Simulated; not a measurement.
**Mg_Hf in HfO2 (P2_1/c), charge +1**

One charge state (+1) of a substitutional impurity in HfO2 (P2_1/c), run in a cell of 96 host atoms with 1 Hf taken out and 1 Mg put in.

Program: an electronic-structure code. Level of theory: plane-wave PAW DFT, r2SCAN; relaxation and single points of a defect supercell at fixed charge in a uniform background. Results are calculated unless marked as measured.

### Step 1. Set-up

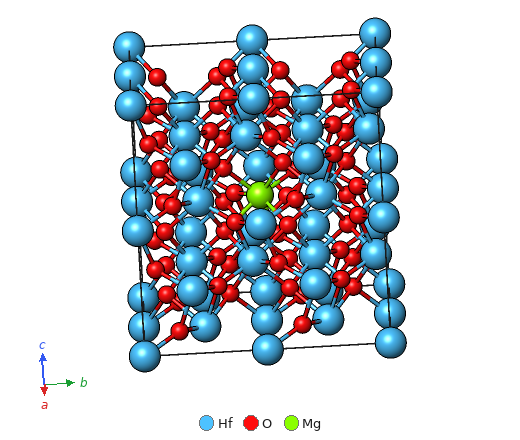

The cell as given, slightly off an axis (hafnium blue, oxygen red, magnesium green). Bonds to atoms that aren't drawn are left out. Some periodic images of atoms are drawn too.

The cell holds 96 atoms: 31 Hf, 64 O and 1 Mg. Cell: a = 10.229 Å, b = 10.363 Å, c = 10.593 Å, α = 90.0°, β = 99.5°, γ = 90.0°. It derives from HfO2 (space group P2_1/c). Nearest the centre at fractional (0.638, 0.521, 0.604): Mg88 at 0.00 Å, O93 at 2.04 Å, O22 at 2.05 Å, O68 at 2.14 Å, O84 at 2.14 Å, O91 at 2.16 Å, O53 at 2.24 Å, O90 at 2.25 Å. The cell carries charge +1.

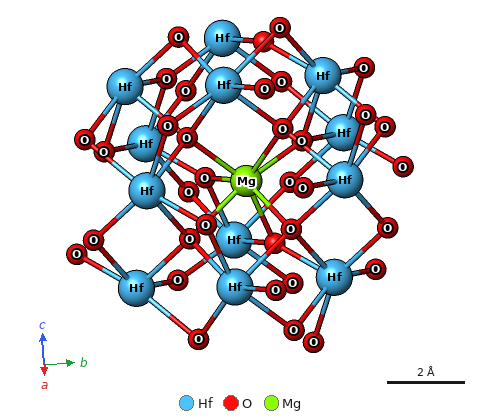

The atoms within 5 Å of the centre.

Known beforehand: the electronic dielectric constant, principal values (4.68, 5.06, 5.10), and the static one, principal values (15.30, 19.46, 21.76), computed on the host (DFPT, PBEsol, on the r2SCAN cell), and a cell off the functional's own equilibrium shifts the ionic part.

The cell's shortest repeat is 10.2 Å.

The total moment is held at 1 μB.

### Step 2. Relaxation, r2SCAN

Each atom starts 0.05 Å or so off its site in a random direction. Forces are taken at one point at (¼, ¼, ¼). The cell holds 1 electron fewer than the neutral one, with a uniform background that keeps it neutral on the whole. The electron count is odd, so at least one spin is unpaired; this run locks the moment at 1 μB.

The input, qp1_M1.relax/input.yaml:

```yaml
crystal:
  lattice:
    - [5.11472524, 0.0, 0.00439096]
    - [0.0, 5.18131434, 0.0]
    - [-0.8752188, 0.0, 5.22383757]
  atoms:
    - { symbol: Hf, position: [0.27617734, 0.45817284, 0.70826142] }
    - { symbol: Hf, position: [0.72382266, 0.95817284, 0.79173858] }
    - { symbol: Hf, position: [0.72382266, 0.54182716, 0.29173858] }
    - { symbol: Hf, position: [0.27617734, 0.04182716, 0.20826142] }
    - { symbol: O, position: [0.44799697, 0.74237157, 0.97842192] }
    - { symbol: O, position: [0.55200303, 0.24237157, 0.52157808] }
    - { symbol: O, position: [0.55200303, 0.25762843, 0.02157808] }
    - { symbol: O, position: [0.44799697, 0.75762843, 0.47842192] }
    - { symbol: O, position: [0.06994267, 0.33347536, 0.34426322] }
    - { symbol: O, position: [0.93005733, 0.83347536, 0.15573678] }
    - { symbol: O, position: [0.93005733, 0.66652464, 0.65573678] }
    - { symbol: O, position: [0.06994267, 0.16652464, 0.84426322] }
  supercell: [2, 2, 2]
  defects: [{ substitution: { at: 87, symbol: Mg } }]
total_charge: 1
basis:
  ecutwfc: 500
  xc_grid: 2
hamiltonian:
  xc: r2scan
  pseudopotentials: { kind: paw, paw: { folder: soft_1 } }
kpoints:
  mp_grid: { grid: [1, 1, 1], shift: [0.25, 0.25, 0.25] }
magnetization:
  spin_polarized: true
  initial_magnetization: 1
  spin_locking: { lock_magnetization: hard }
scf:
  occupations: { method: fixed }
  max_iter: 100
output:
  forces: true
  charged_corrections:
    epsilon: [[5.04, 0.0, 0.14], [0.0, 5.06, 0.0], [0.14, 0.0, 4.74]]
    static_epsilon: [[21.35, 0.0, 1.58], [0.0, 19.46, 0.0], [1.58, 0.0, 15.71]]
relax:
  f_tol: 0.02
  max_steps: 80
  random_displacement: { amplitude: 0.05, seed: 5967 }
checkpoint:
  write: "../qp1_M1.relax.run"
  compress: false
  write_wavefunctions: true
  write_every: 100000
```

Command:

```sh
dft run input.yaml --threads 32 --pin off --max-ram 56524MiB --backend cuda --events-out ev --progress --plain --runs-dir out --max-vram 78GiB
```

Log:

```text
Warning: This run holds its total moment fixed (magnetization.spin_locking.lock_magnetization: hard) and mixes its density by anderson or broyden (scf.mixing.algorithm, typed or taken by auto). Slabs  [...]
Engine: dft, aarch64-unknown-linux-gnu
[...]
Pseudopotential: Hf, paw, valence charge 26, recommended cutoff 500 eV (meta_gga), soft_1/Hf.paw
Pseudopotential: O, paw, valence charge 6, recommended cutoff 500 eV (meta_gga), soft_1/O.paw
Pseudopotential: Mg, paw, valence charge 10, recommended cutoff 500 eV (meta_gga), soft_1/Mg.paw
Functional definition: r2SCAN
[...]
Crystal: 96 atoms, lattice volume = 1107.655 Å³
Basis set: ecut = 500 eV, 28081 PW (Γ), exchange–correlation on 150×160×160 points (8 copies of the dense FFT grid, shifted against one another)
Bands: 720, of which v1, the nominal top of the filled ones, is band 600 counted from 1 (599 counted from 0)
[...]
spin=Collinear: Resta preconditioning applied to the charge; magnetization (m = ρ↑ − ρ↓) channel mixes plain (no charge-response kernel on spin).
SCF iter   2: F=—  HF=-526268.795602 eV  |F-HF|=—  |Δ(HF+E_count)|=    1.19e1  Δρ=3.38e-2 (↑3.36e-2 ↓3.38e-2)  dr2=4.47e1  dr2_τ=6.43e-1  dr2_m=2.46e-2  M=1.000 μB ∫|m|=1.264 μB  β_m=1.20  ethr=3.10e- [...]
[...]
SCF 1 converged in 33 iterations: F = -526263.195471 eV  dr2 = 3.40e-7
[...]
SCF 5 converged in 9 iterations: F = -526265.553829 eV  dr2 = 7.09e-5
[...]
SCF 6 converged in 8 iterations: F = -526265.727684 eV  dr2 = 3.71e-5
[...]
SCF 10 converged in 12 iterations: F = -526265.738718 eV  dr2 = 3.06e-8
[...]
SCF 11 converged in 11 iterations: F = -526265.739174 eV  dr2 = 5.65e-8
[...]
SCF 12 converged in 2 iterations: F = -526265.739174 eV  dr2 = 2.71e-8
[...]
```

Elapsed: 38 s, on 1 × NVIDIA GB200 with 32 threads of Arm Neoverse V2, shared host; peak memory 4.1 GiB; 1.7 min of CPU time.

Relaxation path:

```
step  energy less that of the first step (eV)  largest force component (eV/Å)
   1                                   0.0000                          1.9996
   2                                  -1.6881                          1.0213
   3                                  -2.2257                          1.5552
   4                                  -2.2874                          0.8585
   5                                  -2.3584                          0.8585
   6                                  -2.5322                          0.1012
   7                                  -2.5382                          0.0531
   8                                  -2.5411                          0.0278
   9                                  -2.5424                          0.0281
  10                                  -2.5432                          0.0206
  11                                  -2.5437                          0.0164
```

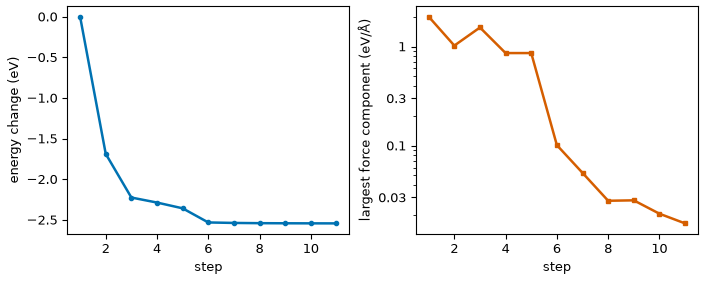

Energy and largest force along the relaxation.

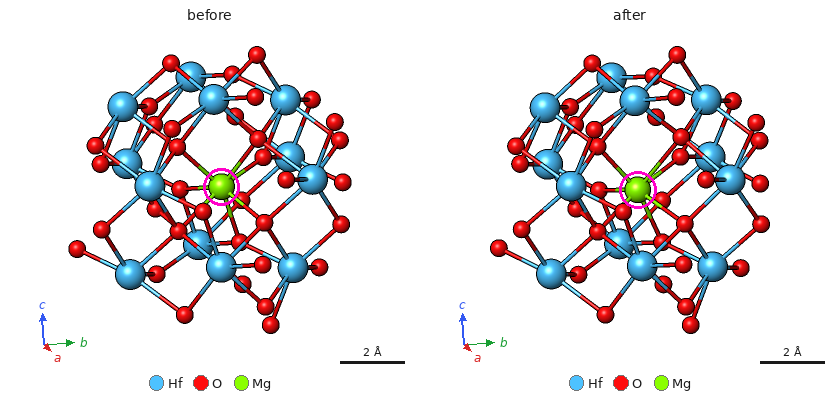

Before and after: the atoms that start within 5 Å of the centre. Mg88, which moves most, is ringed if it is among them.

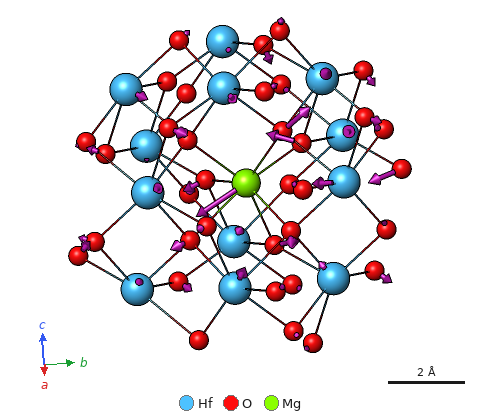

Displacements in the relaxation from the typed sites near the centre, exaggerated, the mean shift taken out; the longest in the cell stands for 0.17 Å.

The atoms that moved most (Å, from the sites as typed, ahead of the random displacement, the mean shift of all atoms taken out):

```csv
atom,dx,dy,dz,length
Mg88,0.005,-0.142,-0.085,0.165
O90,0.050,0.082,0.077,0.123
O46,0.046,-0.092,-0.023,0.105
O93,-0.037,-0.094,0.023,0.104
Hf87,-0.042,-0.071,-0.011,0.084
O84,-0.051,0.065,-0.005,0.083
Hf39,-0.064,0.019,-0.006,0.067
O22,-0.012,-0.055,-0.028,0.063
```

The largest force component ends at 0.0164 eV/Å, within the tolerance of 0.02 eV/Å. The energy fell by 2.54 eV, counted from the randomly displaced start.

Neighbours of Mg88 at the end:

```csv
atom,distance (Å)
O22,2.017
O93,2.140
O68,2.142
O53,2.152
O84,2.163
O91,2.233
O90,2.496
Hf2,3.210
```

### Step 3. Levels and charges at this geometry

Defect states can disperse in a cell of this size, so the energy is taken again at a 2×2×2 shifted mesh, on the relaxed structure. This run also reports how far each state near the gap is spread, and the spin density at the nuclei.

The sampling is now a 2×2×2 shifted mesh.

The input, qp1_M1.point/input.yaml:

```yaml
crystal:
  checkpoint: "../qp1_M1.relax.run"
  host: checkpoint
total_charge: 1
basis:
  ecutwfc: 500
  xc_grid: 2
hamiltonian:
  xc: r2scan
  pseudopotentials: { kind: paw, paw: { folder: soft_1 } }
kpoints:
  mp_grid: { grid: [2, 2, 2], shift: [0.5, 0.5, 0.5] }
magnetization:
  spin_polarized: true
  initial_magnetization: 1
  spin_locking: { lock_magnetization: hard }
scf:
  occupations: { method: fermi_dirac, width: 0.01 }
  max_iter: 100
output:
  forces: true
  eigenvalues: true
  charged_corrections:
    epsilon: [[5.04, 0.0, 0.14], [0.0, 5.06, 0.0], [0.14, 0.0, 4.74]]
    static_epsilon: [[21.35, 0.0, 1.58], [0.0, 19.46, 0.0], [1.58, 0.0, 15.71]]
    defect_position: [0.638089, 0.520914, 0.604131]
  eigenstates: { localisation: true }
  populations: true
  efg: {}
checkpoint:
  read: "../qp1_M1.relax.run"
  write: "../qp1_M1.point.run"
  compress: false
  write_wavefunctions: false
  write_every: 100000
```

Log:

```text
[...]
crystal.checkpoint: the structure is that of <dir>, a `relax` run, at its step 11: its result, under r2scan at a charge of 1 e; 96 atoms read, 0 with a starting moment; crystal.structure_sha256 for th [...]
Hf: output.efg is read without spin–orbit coupling, which moves field gradients at and beside such atoms by some per cent and up to a factor of two; PAW files take it under magnetization.noncollinear  [...]
[...]
Crystal: 96 atoms, lattice volume = 1107.655 Å³
Basis set: ecut = 500 eV, 28081 PW (Γ), exchange–correlation on 150×160×160 points (8 copies of the dense FFT grid, shifted against one another)
Bands: 720, of which v1, the nominal top of the filled ones, is band 600 counted from 1 (599 counted from 0)
[...]
k-points: 4 of 8 (time reversal used)
[...]
SCF 1 converged in 11 iterations: F = -526265.730045 eV  dr2 = 6.09e-8
[...]
SCF converged after 11 iterations
[...]
--- Löwdin populations: 96 sites ---
[...]
spilling = 0.002707 (of n_electrons = 1199.000000)
[...]
```

Elapsed: 20 s, on 1 × NVIDIA GB200 with 32 threads; peak memory 5.2 GiB.

Under r2SCAN at a 2×2×2 shifted mesh the largest force component on this structure is 0.04 eV/Å.

From eigenstates.tsv, first k-point; energies on the run's zero. The participation number counts the atoms that a state is spread over, of 96; bands count from 0.

```
spin  band  energy (eV)  occupation  participation  largest share on  share
down   593       11.889        1.00           33.7               O90   0.10
down   594       11.903        1.00           37.1               O22   0.06
down   595       11.932        1.00           37.7               O84   0.07
down   596       11.984        1.00           31.5               O84   0.08
down   597       12.028        1.00           19.6               O84   0.16
down   598       12.073        1.00           30.4               O22   0.11
down   599       12.276        0.00           27.5               O22   0.09
down   600       12.316        0.00           32.4               O94   0.05
down   601       17.147        0.00           52.0               Hf4   0.04
down   602       17.195        0.00           51.8              Hf64   0.05
down   603       17.298        0.00           61.7              Hf27   0.03
  up   594       11.832        1.00           40.0               O22   0.05
  up   595       11.861        1.00           27.0               O84   0.13
  up   596       11.898        1.00           13.2               O90   0.24
  up   597       11.938        1.00           27.5               O84   0.12
  up   598       12.014        1.00           33.4               O84   0.07
  up   599       12.067        1.00           33.9               O36   0.05
  up   600       12.819        0.00            2.3               O93   0.65
  up   601       17.149        0.00           51.9               Hf4   0.04
  up   602       17.200        0.00           53.1              Hf64   0.04
  up   603       17.297        0.00           61.9              Hf27   0.03
  up   604       17.445        0.00           57.4              Hf37   0.04
```

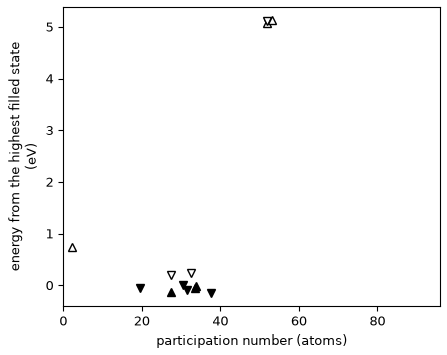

States next to the filling edge at the first k-point: energy against spread. Filled marks are occupied, open marks empty; triangles up and down are the spins.

Under r2SCAN at the first k-point of a 2×2×2 shifted mesh, the highest filled state is spin down, spread over 30 of 96 atoms, and the lowest empty one, 0.20 eV above it, is spin down, spread over 28 of 96 atoms.

The largest moments in the atoms' spheres: O93 -0.67, O22 0.11, O11 0.08, O94 0.07, O23 0.07, O69 0.07 μB.

From the caveats of place-levels on the r2SCAN run of this state at a 2×2×2 shifted mesh, each cut to its opening words:

- charge +1 (1 μB): it parts from the run at its places by a charge that spreads by about 4 Å along one vector (1.7 Å or more is wide), by its potential at epsilon [[5.04, 0, [...]
- charge +1 (1 μB): its displacements don't fall off away from the defect: farther atoms stand 0.017 Å off the host's places
- charge +1 (1 μB): flagged: stability check not made

### Step 4. Results

```yaml
charge: +1
total_moment: 1.00 μB, locked in the input
energy_gained_in_the_first_finished_relaxation_of_this_state_as_set_up: 2.54 eV, from the randomly displaced start
largest_displacement_from_the_ideal_sites: 0.17 Å
neighbours_of_mg88: O 2.02, O 2.14, O 2.14, O 2.15, O 2.16, O 2.23 Å
move_of_mg88_off_its_site: 0.17 Å
highest_filled_state_at_the_first_k_point: spin down, spread over 30 of 96 atoms
lowest_empty_state_at_the_first_k_point: 0.20 eV above it, spin down, spread over 28 of 96 atoms
largest_moment_in_an_atom_s_sphere: -0.67 μB on O93
```

In words: At charge +1 the cell relaxes by 2.54 eV from its start (a figure that depends in part on that start) in its first finished relaxation; after the last one (r2SCAN) atoms stand up to 0.17 Å from the ideal sites; at the first k-point the highest filled state is spread over 30 of 96 atoms and the lowest empty one lies 0.20 eV above it. place-levels (r2SCAN) holds charge +1 at 3 μB (lowest) and 1 μB (0.00 eV over the lowest), and puts (+1/0) at -0.06 eV (with band filling) above the valence top, with a gap of 4.60 eV. The energy fell by 2.544 eV from the randomly displaced start; against the sites as typed, Mg88 ends farthest off, by 0.17 Å, once the mean shift is taken out. What this leaves open: r2SCAN makes the gap too small and tends to spread out bound carriers; spin–orbit coupling, which can matter with heavy atoms, is left out.

[Logs are printed without paths, hosts, clocks, repeated set-up lines and the standing remarks that a program may print on its own settings, such as how far it seeks lower states.]

[Hosts, paths, dates, database ids (printed as entryN), source tags and the programs' standing remarks are cut or masked in the printed files.]

[A defect's name tells the site on which it was built; relaxed atoms can leave that site.]

[For some hosts the program warned that the k-mesh of the response run may be too coarse for force constants and the static dielectric constant; such warnings are not shown here.]
